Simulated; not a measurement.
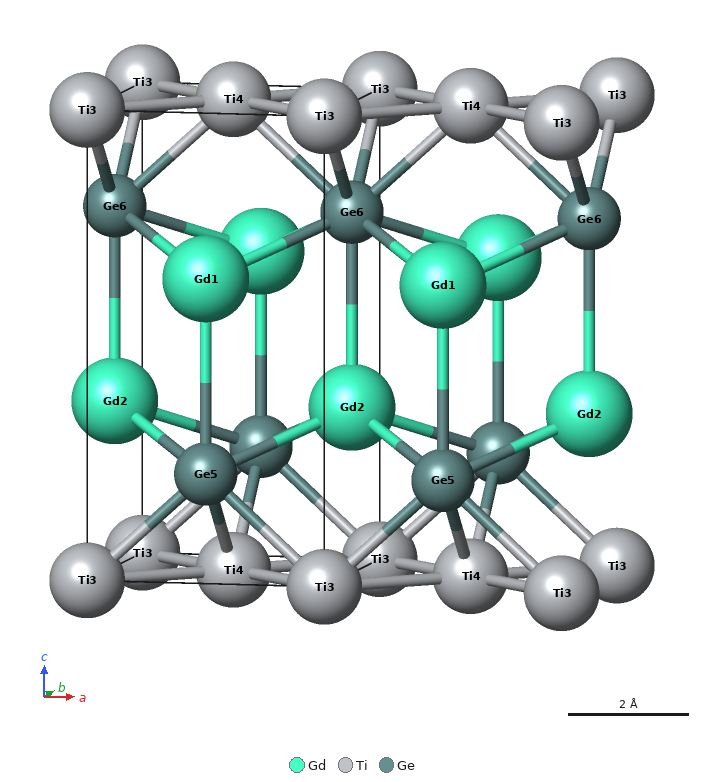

**Figure 1.** The input geometry (ball-and-stick view of the cell of the calculation, repeated 2 × 1 × 1, seen slightly off an axis; atoms are numbered from 1 in the order of the input). An atom can appear more than once, as a periodic image.

# Geometry relaxation of GdTiGe (part 1 of 4)

GdTiGe (P4/nmm, 6 atoms in the cell), computed with DFT r2SCAN + D4+U, scalar-relativistic, plane waves, PAW, Ueff = 4 eV on Gd f, spin-polarised.

The structure derives from an entry of the Crystallography Open Database. It belongs to a series of runs on one base structure; here: volume × 1.04. Figures and captions count atoms from 1; the log counts them from 0 in places.

**The input**
```yaml
crystal:
  lattice:
    - [4.0915347225, 0.0, 0.0]
    - [0.0, 4.0915347225, 0.0]
    - [0.0, 0.0, 7.9570457211]
  atoms:
    - { symbol: Gd, position: [0.5, 0.0, 0.6476994502], spin: 8.02 }
    - { symbol: Gd, position: [0.0, 0.5, 0.3523005498], spin: 8.02 }
    - { symbol: Ti, position: [0.0, 0.0, 0.0] }
    - { symbol: Ti, position: [0.5, 0.5, 0.0] }
    - { symbol: Ge, position: [0.5, 0.0, 0.2330728115] }
    - { symbol: Ge, position: [0.0, 0.5, 0.7669271885] }
basis:
  ecutwfc: 500
  ecutrho_ratio: 4
kpoints:
  mp_grid: { grid: [6, 6, 4] }
hamiltonian:
  xc: r2scan
  dispersion: d4
  hubbard:
    sites:
      - { species: Gd, l: f, u_eff: 4.0, starting_ns: start.occupation_matrices }
    ns_hold: { iters: 6 }
scf:
  occupations: { method: gaussian, width: 0.05 }
  lower_state_search: "off"
output:
  forces: true
  stress: true
  eigenvalues: true
  populations: true
magnetization:
  spin_polarized: true
relax:
  f_tol: 0.01
  max_steps: 40
  cell: { stress_tol: 0.1, fix: [volume] }
```

Run on 8 threads of Arm Neoverse V1, 24 GiB of memory available, shared host.

Launched with:
```bash
dft run input.yaml --threads 8 --pin off --max-ram 12288MiB --backend cpu --events-out ev --progress --plain --runs-dir out
```

**Output**
```
Gd: projections on atomic orbitals take those of the free atom [Kr 4d10] 4f7 5s2 5p6 5d1 6s2, of charge +0.00 (hamiltonian.pseudopotentials.projection_atoms); the dataset's partial waves leave at most 2.5e-4 of an orbital's norm unspanned inside its sphere
Ti: projections on atomic orbitals take those of the free atom [Ne] 3s2 3p6 3d2 4s2, of charge +0.00 (hamiltonian.pseudopotentials.projection_atoms); the dataset's partial waves leave at most 4.1e-7 of an orbital's norm unspanned inside its sphere
Ge: projections on atomic orbitals take those of the free atom [Ar] 3d10 4s2 4p2, of charge +0.00 (hamiltonian.pseudopotentials.projection_atoms); the dataset's partial waves leave at most 1.2e-6 of an orbital's norm unspanned inside its sphere
hamiltonian.hubbard.sites[].starting_ns: atoms 0, 1 take their starting occupation matrices from start.occupation_matrices, whose run converged (SHA-256 )
Engine: dft, aarch64-unknown-linux-gnu
Pseudopotentials: kind: paw
Pseudopotential: Gd, paw, valence charge 18, recommended cutoff 500 eV (meta_gga), Gd.paw
Pseudopotential: Ti, paw, valence charge 12, recommended cutoff 500 eV (meta_gga), Ti.paw
Pseudopotential: Ge, paw, valence charge 14, recommended cutoff 500 eV (meta_gga), Ge.paw
Functional definition: r2SCAN
  parameter k0 = 0.174
  parameter k1 = 0.065
  parameter a1 = 4.9479
  exchange = r2scan_x(k0 = k0, k1 = k1, a1 = a1)
  correlation = r2scan_c
Crystal: 6 atoms, lattice volume = 133.206 Å³
Basis set: ecut = 500 eV, 3421 PW (Γ), exchange–correlation on 120×120×240 points (64 copies of the dense FFT grid, shifted against one another)
Bands: 63, of which v1, the nominal top of the filled ones, is band 44 counted from 1 (43 counted from 0)
Symmetry: 16 space group operations
Space group: P4/nmm (ITA 129), of the structure as read, at distance tolerance 5.1e-5 Å
Magnetic group: BNS 129.411 (UNI 1071), of the structure as read, at distance tolerance 5.1e-5 Å
k-points: 30 of 144
Non-local potential: Gd, projectors of the file, l = 0: 3, l = 1: 2, l = 2: 2, l = 3: 3
Non-local potential: Ti, projectors of the file, l = 0: 3, l = 1: 2, l = 2: 3, l = 3: 1
Non-local potential: Ge, projectors of the file, l = 0: 2, l = 1: 2, l = 2: 3, l = 3: 1
PAW form: soft (Blöchl's): semilocal exchange-correlation on the pseudo side does not see the compensation charge
PAW frozen core: Gd, regenerated for the run's functional (the file was generated under x = pbe(κ = 0.804, μ = 0.2195149727645171), c = pbe(β = 0.06672455060314922))
PAW frozen core: Ti, regenerated for the run's functional (the file was generated under x = pbe(κ = 0.804, μ = 0.2195149727645171), c = pbe(β = 0.06672455060314922))
PAW frozen core: Ge, regenerated for the run's functional (the file was generated under x = pbe(κ = 0.804, μ = 0.2195149727645171), c = pbe(β = 0.06672455060314922))
PAW one-centre angular grid: Gd, 2702 points (default); XC on 224 Gauss nodes
PAW one-centre angular grid: Ti, 590 points (default); XC on 160 Gauss nodes
PAW one-centre angular grid: Ge, 590 points (default); XC on 160 Gauss nodes
Initial density: superposition of atomic densities (chi_scale 0.1, normalization cell, long waves kept (reshape's long-wave potential 0.18 eV rms))
Starting moments: Σ|m| = 16.04 μB on 2 of 6 sites
Initial wavefunctions: pseudopotential atomic-orbital guess
Functional: x = r2scan, c = r2scan; τ floored in thin density (d = 2e-4 eV/Å³)
```

Run time: the run behind this (6 atoms in its input) needed 82 s of wall time on 8 threads of Arm Neoverse V1. The machine was shared with other jobs. The program was a development build.
